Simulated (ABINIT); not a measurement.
# BeSe (F-43m): third-order response

Aim: Raman and infrared lines of BeSe (F-43m).

Method: DFT LDA, scalar-relativistic, plane waves, HGH norm-conserving pseudopotentials, in ABINIT 10.8.3.

The database entry behind the starting cell differs from later determinations by our own check (about 1.3 % short), so it need not match the best structure at ambient conditions.

### Step 1. The starting structure

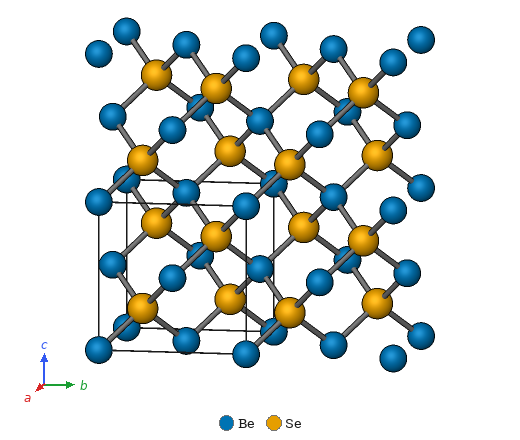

The cell as given, slightly off an axis (beryllium blue, selenium orange). 1×2×2 cells are drawn. This picture shows the conventional cell, with its axes. Bonds to atoms that aren't drawn are left out. Some periodic images of atoms are drawn too.

### Step 2. A probe with smearing

A first run with smearing and empty bands tells whether the crystal has a gap, which decides between fixed occupations and smearing later on.

Input file probe.abi:

```
# ground state
tolvrs 1.0d-08
prtden 1
prtwf 1

# basis, mesh and filling
ecut 40.0
ecutsm 0.5
ixc 7
ngkpt 6 6 6
nshiftk 1
shiftk 0.0 0.0 0.0
istwfk *1
occopt 7
tsmear 0.005
nband 9
nstep 100
diemac 9.0
prtebands 0
prtgsr 0

# cell and atoms
acell 3*1.0 Angstrom
rprim 
    -2.535 0.0 2.535
    0.0 2.535 2.535
    -2.535 2.535 0.0
ntypat 2
znucl 4 34
natom 2
typat 1 2
xred 
    0.0 0.0 0.0
    0.25 0.25 0.25
pp_dirpath "./pseudo"
pseudos "Be.hgh, Se.hgh"
```

The run is started by

```
OMP_NUM_THREADS=1 mpirun -n 2 abinit probe.abi > probe.log
```

Numbers of over 12 decimals in the logs are rounded to 6 here.

probe.abo, the main output file:

```text
[banners, grids, parts of the stress and lines that vanish by symmetry left out]
- input  file    -> probe.abi
- output file    -> probe.abo
- root for input  files -> probei
[...]
Symmetries : space group F-4 3 m (#216); Bravais cF (face-center cubic)
[...]
mpw =        2698          nfft =       64000          nkpt =          16
[...]
== DATASET  1 ==================================================================
[...]
cutoff_energies: {ecut:  40.0, pawecutdg:  -1.0, }
[...]
Exchange-correlation functional for the present dataset will be:
  LDA: Perdew-Wang 92 LSD fit to Ceperley-Alder data - ixc=7
[...]
ETOT  1  -10.684981742065    -1.068E+01 2.495E-02 1.128E+02
 ETOT  2  -10.704922760716    -1.994E-02 6.601E-04 5.417E+00
 ETOT  3  -10.705346913908    -4.242E-04 4.746E-04 3.620E-01
 ETOT  4  -10.705388921778    -4.201E-05 6.206E-05 4.155E-03
 ETOT  5  -10.705389083036    -1.613E-07 2.004E-05 1.208E-05
 ETOT  6  -10.705389083447    -4.107E-10 1.108E-05 3.974E-07
 ETOT  7  -10.705389083462    -1.506E-11 8.985E-07 5.387E-09
 At SCF step    7       vres2   =  5.39E-09 < tolvrs=  1.00E-08 =>converged.
[...]
sigma(1 1)=  1.32556618E-05  sigma(3 2)=  0.00000000E+00
  sigma(2 2)=  1.32556618E-05  sigma(3 1)=  0.00000000E+00
  sigma(3 3)=  1.32556618E-05  sigma(2 1)=  0.00000000E+00
[...]
convergence: {deltae: -1.506E-11, res2:  5.387E-09, residm:  8.985E-07, diffor: null, }
etotal    :  -1.07053891E+01
[...]
sigma(1 1)=  1.32556618E-05  sigma(3 2)=  0.00000000E+00
  sigma(2 2)=  1.32556618E-05  sigma(3 1)=  0.00000000E+00
  sigma(3 3)=  1.32556618E-05  sigma(2 1)=  0.00000000E+00
[...]
- sigma(1 1)=  3.89995033E-01  sigma(3 2)=  0.00000000E+00
- sigma(2 2)=  3.89995033E-01  sigma(3 1)=  0.00000000E+00
- sigma(3 3)=  3.89995033E-01  sigma(2 1)=  0.00000000E+00
[...]
fcart     -0.0000000000E+00 -0.0000000000E+00 -0.0000000000E+00
           strten      1.3255661760E-05  1.3255661760E-05  1.3255661760E-05
================================================================================

[key lines of the parts left out:]
pressure_GPa:  -3.9000E-01
```

Wall time 4.1 s (2 MPI ranks of AMD EPYC 9R45, shared host); 7.2 s of CPU time.

Numbers from this step:

```
volume per atom   : 16.29 Å³
pressure          : -0.3900 GPa
gap on the k-mesh : 2.402 eV
```

A gap of 2.4 eV opens on this mesh, so the crystal is taken as an insulator.

### Step 3. Relaxation

Frequencies change by per cents with a per cent of volume, so the structure is first brought to rest at this level of theory.

Input file relax.abi:

```
# relaxation
ionmov 2
optcell 2
dilatmx 1.08
ntime 40
tolmxf 1.0d-05
tolvrs 1.0d-14
prtwf 0
prtden 0
chksymtnons 0

# basis, mesh and filling
ecut 40.0
ecutsm 0.5
ixc 7
ngkpt 8 8 8
nshiftk 1
shiftk 0.0 0.0 0.0
istwfk *1
occopt 1
nband 4
nstep 100
diemac 9.0
prtebands 0
prtgsr 0

# cell and atoms
acell 3*1.0 Angstrom
rprim 
    -2.535 0.0 2.535
    0.0 2.535 2.535
    -2.535 2.535 0.0
ntypat 2
znucl 4 34
natom 2
typat 1 2
xred 
    0.0 0.0 0.0
    0.25 0.25 0.25
pp_dirpath "./pseudo"
pseudos "Be.hgh, Se.hgh"
```

The run is started by

```
OMP_NUM_THREADS=1 mpirun -n 2 abinit relax.abi > relax.log
```

relax.abo, the main output file:

```text
[banners, grids, parts of the stress and lines that vanish by symmetry left out]
- input  file    -> relax.abi
- output file    -> relax.abo
- root for input  files -> relaxi
[...]
Symmetries : space group F-4 3 m (#216); Bravais cF (face-center cubic)
[...]
mpw =        3383          nfft =       91125          nkpt =          29
[...]
== DATASET  1 ==================================================================
[...]
cutoff_energies: {ecut:  40.0, pawecutdg:  -1.0, }
[...]
Exchange-correlation functional for the present dataset will be:
  LDA: Perdew-Wang 92 LSD fit to Ceperley-Alder data - ixc=7
[...]
ETOT  1  -10.689586381327    -1.069E+01 7.089E-02 1.640E+02
 ETOT  2  -10.704995422658    -1.541E-02 2.205E-06 8.586E+00
 ETOT  3  -10.705505783863    -5.104E-04 7.499E-06 5.781E-01
 ETOT  4  -10.705553269685    -4.749E-05 2.123E-07 6.396E-03
 ETOT  5  -10.705553443046    -1.734E-07 1.270E-09 2.148E-05
[...]
At SCF step   10       vres2   =  8.89E-17 < tolvrs=  1.00E-14 =>converged.
[...]
sigma(1 1)=  1.46468326E-05  sigma(3 2)=  0.00000000E+00
  sigma(2 2)=  1.46468326E-05  sigma(3 1)=  0.00000000E+00
  sigma(3 3)=  1.46468326E-05  sigma(2 1)=  0.00000000E+00
[...]
convergence: {deltae: -1.688E-13, res2:  8.891E-17, residm:  2.226E-20, diffor: null, }
etotal    :  -1.07055534E+01
[...]
ETOT  1  -10.705556951127    -1.071E+01 2.457E-09 4.156E-03
[...]
At SCF step    8       vres2   =  1.22E-16 < tolvrs=  1.00E-14 =>converged.
[...]
sigma(1 1)=  1.11425832E-05  sigma(3 2)=  0.00000000E+00
  sigma(2 2)=  1.11425832E-05  sigma(3 1)=  0.00000000E+00
  sigma(3 3)=  1.11425832E-05  sigma(2 1)=  0.00000000E+00
[...]
convergence: {deltae:  4.849E-13, res2:  1.225E-16, residm:  1.999E-20, diffor: null, }
etotal    :  -1.07055572E+01
[...]
ETOT  1  -10.705559994963    -1.071E+01 3.501E-07 4.134E-02
[...]
ETOT  7  -10.705562260256    -3.144E-13 2.458E-17 6.236E-13
 ETOT  8  -10.705562260256     1.776E-15 1.874E-19 1.167E-15
 At SCF step    8       vres2   =  1.17E-15 < tolvrs=  1.00E-14 =>converged.
[...]
sigma(1 1)= -6.67359335E-08  sigma(3 2)=  0.00000000E+00
  sigma(2 2)= -6.67359335E-08  sigma(3 1)=  0.00000000E+00
  sigma(3 3)= -6.67359335E-08  sigma(2 1)=  0.00000000E+00
[...]
convergence: {deltae:  1.776E-15, res2:  1.167E-15, residm:  1.874E-19, diffor: null, }
etotal    :  -1.07055623E+01
[...]
At Broyd/MD step   3, gradients are converged :
[...]
sigma(1 1)= -6.67359335E-08  sigma(3 2)=  0.00000000E+00
  sigma(2 2)= -6.67359335E-08  sigma(3 1)=  0.00000000E+00
  sigma(3 3)= -6.67359335E-08  sigma(2 1)=  0.00000000E+00
[...]
- sigma(1 1)= -1.96343895E-03  sigma(3 2)=  0.00000000E+00
- sigma(2 2)= -1.96343895E-03  sigma(3 1)=  0.00000000E+00
- sigma(3 3)= -1.96343895E-03  sigma(2 1)=  0.00000000E+00
[...]
fcart     -0.0000000000E+00 -0.0000000000E+00 -0.0000000000E+00
           strten     -6.6735933458E-08 -6.6735933458E-08 -6.6735933459E-08
================================================================================

[key lines of the parts left out:]
pressure_GPa:   1.9634E-03
Total energy (etotal) [Ha]= -1.07055622602558E+01
```

Elapsed: 14 s, on 2 MPI ranks; 26 s of CPU time.

Step by step:

```csv
step,energy less that of the first step (eV),largest force (eV/Å),volume (Å³)
1,0.0000,0.0000,32.58
2,-0.0001,0.0000,32.54
3,-0.0002,0.0000,32.40
```

```csv
"conventional cell, symmetrised",before,after,change
a (Å),5.070,5.061,-0.2 %
b (Å),5.070,5.061,-0.2 %
c (Å),5.070,5.061,-0.2 %
volume (Å³/atom),16.29,16.20,-0.5 %
```

Final coordinates:

```xyz
2
Lattice="-2.5304 0.0000 2.5304 0.0000 2.5304 2.5304 -2.5304 2.5304 0.0000" Properties=species:S:1:pos:R:3 pbc="T T T"
Be    0.0000    0.0000    0.0000
Se   -1.2652    1.2652    1.2652
```

This step gave:

```
volume per atom : 16.20 Å³
pressure        : 0.001963 GPa
```

The volume changes by -0.5 % in this run and stands -0.5 % from the first cell.

### Step 4. Self-consistent run for the response

The response is built on these wavefunctions, so the potential is converged far more tightly than an energy would need. ecutsm is kept as in the relaxation, so that the cell stays at rest.

Input file gs.abi:

```
# ground state
tolvrs 1.0d-16
prtden 1
prtwf 1

# basis, mesh and filling
ecut 40.0
ecutsm 0.5
ixc 7
ngkpt 8 8 8
nshiftk 1
shiftk 0.0 0.0 0.0
istwfk *1
occopt 1
nband 4
nstep 100
diemac 9.0
prtebands 0
prtgsr 0

# cell and atoms
acell 3*1.0 Angstrom
rprim 
    -2.530363655 0.0 2.530363655
    0.0 2.530363655 2.530363655
    -2.530363655 2.530363655 0.0
ntypat 2
znucl 4 34
natom 2
typat 1 2
xred 
    0.0 0.0 0.0
    0.25 0.25 0.25
pp_dirpath "./pseudo"
pseudos "Be.hgh, Se.hgh"
```

The run is started by

```
OMP_NUM_THREADS=1 mpirun -n 2 abinit gs.abi > gs.log
```

gs.abo, the main output file:

```text
[banners, grids, parts of the stress and lines that vanish by symmetry left out]
- input  file    -> gs.abi
- output file    -> gs.abo
- root for input  files -> gsi
[...]
Symmetries : space group F-4 3 m (#216); Bravais cF (face-center cubic)
[...]
mpw =        2685          nfft =       64000          nkpt =          29
[...]
== DATASET  1 ==================================================================
[...]
cutoff_energies: {ecut:  40.0, pawecutdg:  -1.0, }
[...]
Exchange-correlation functional for the present dataset will be:
  LDA: Perdew-Wang 92 LSD fit to Ceperley-Alder data - ixc=7
[...]
ETOT  1  -10.684104712446    -1.068E+01 1.642E-01 1.177E+02
 ETOT  2  -10.704927232175    -2.082E-02 3.910E-06 6.633E+00
 ETOT  3  -10.705512101842    -5.849E-04 8.367E-06 4.302E-01
 ETOT  4  -10.705562089121    -4.999E-05 2.176E-07 4.572E-03
 ETOT  5  -10.705562268181    -1.791E-07 1.155E-09 1.611E-05
[...]
ETOT 10  -10.705562268946    -5.116E-13 7.117E-21 1.456E-16
 ETOT 11  -10.705562268946     4.796E-14 7.413E-23 9.314E-19
 At SCF step   11       vres2   =  9.31E-19 < tolvrs=  1.00E-16 =>converged.
[...]
sigma(1 1)= -6.67413547E-08  sigma(3 2)=  0.00000000E+00
  sigma(2 2)= -6.67413547E-08  sigma(3 1)=  0.00000000E+00
  sigma(3 3)= -6.67413547E-08  sigma(2 1)=  0.00000000E+00
[...]
convergence: {deltae:  4.796E-14, res2:  9.314E-19, residm:  7.413E-23, diffor: null, }
etotal    :  -1.07055623E+01
[...]
sigma(1 1)= -6.67413547E-08  sigma(3 2)=  0.00000000E+00
  sigma(2 2)= -6.67413547E-08  sigma(3 1)=  0.00000000E+00
  sigma(3 3)= -6.67413547E-08  sigma(2 1)=  0.00000000E+00
[...]
- sigma(1 1)= -1.96359845E-03  sigma(3 2)=  0.00000000E+00
- sigma(2 2)= -1.96359845E-03  sigma(3 1)=  0.00000000E+00
- sigma(3 3)= -1.96359845E-03  sigma(2 1)=  0.00000000E+00
[...]
fcart     -0.0000000000E+00 -0.0000000000E+00 -0.0000000000E+00
           strten     -6.6741354664E-08 -6.6741354664E-08 -6.6741354664E-08
================================================================================

[key lines of the parts left out:]
pressure_GPa:   1.9636E-03
```

The job ended after 5 s (2 MPI ranks; 8.7 s of CPU time).

Numbers from this step:

```
pressure : 0.001964 GPa
```

The cell stands at 0.0020 GPa, close enough for phonons.

### Step 5. The gap at rest

Empty bands on the ground state's density check that the gap assumed so far is there in this cell.

Input file gap.abi:

```
# empty bands on the ground state's density
iscf -2
getden_filepath "gso_DEN"
tolwfr 1.0d-12
nbdbuf 2
prtwf 0

# basis, mesh and filling
ecut 40.0
ecutsm 0.5
ixc 7
ngkpt 8 8 8
nshiftk 1
shiftk 0.0 0.0 0.0
istwfk *1
occopt 1
nband 8
nstep 100
diemac 9.0
prtebands 0
prtgsr 0

# cell and atoms
acell 3*1.0 Angstrom
rprim 
    -2.530363655 0.0 2.530363655
    0.0 2.530363655 2.530363655
    -2.530363655 2.530363655 0.0
ntypat 2
znucl 4 34
natom 2
typat 1 2
xred 
    0.0 0.0 0.0
    0.25 0.25 0.25
pp_dirpath "./pseudo"
pseudos "Be.hgh, Se.hgh"
```

The run is started by

```
OMP_NUM_THREADS=1 mpirun -n 2 abinit gap.abi > gap.log
```

gap.abo, the main output file:

```text
[banners, grids, parts of the stress and lines that vanish by symmetry left out]
- input  file    -> gap.abi
- output file    -> gap.abo
- root for input  files -> gapi
[...]
Symmetries : space group F-4 3 m (#216); Bravais cF (face-center cubic)
[...]
mpw =        2685          nfft =       64000          nkpt =          29
[...]
== DATASET  1 ==================================================================
[...]
cutoff_energies: {ecut:  40.0, pawecutdg:  -1.0, }
[...]
Exchange-correlation functional for the present dataset will be:
  LDA: Perdew-Wang 92 LSD fit to Ceperley-Alder data - ixc=7
[...]
-outvars: echo values of variables after computation
            acell      1.8897261259E+00  1.8897261259E+00  1.8897261259E+00 Bohr
================================================================================
```

Run time: 3.8 s. Hardware: 2 MPI ranks; 6.8 s of CPU time.

Read from the output:

| Property | Result |
| --- | --- |
| gap on the k-mesh | 2.393 eV |

In this cell the gap on the mesh is 2.4 eV, indirect (smallest direct 4.5 eV), so fixed occupations hold.

(Continued in part 2 of 2.)

[Host names and launcher messages were left out of these logs when they were recorded.]

[Logs are printed without paths, hosts, clocks, repeated set-up lines and the standing remarks that a program may print on its own settings, such as how far it seeks lower states.]

[Hosts, paths, dates, database ids (printed as entryN), source tags and the programs' standing remarks are cut or masked in the printed files.]
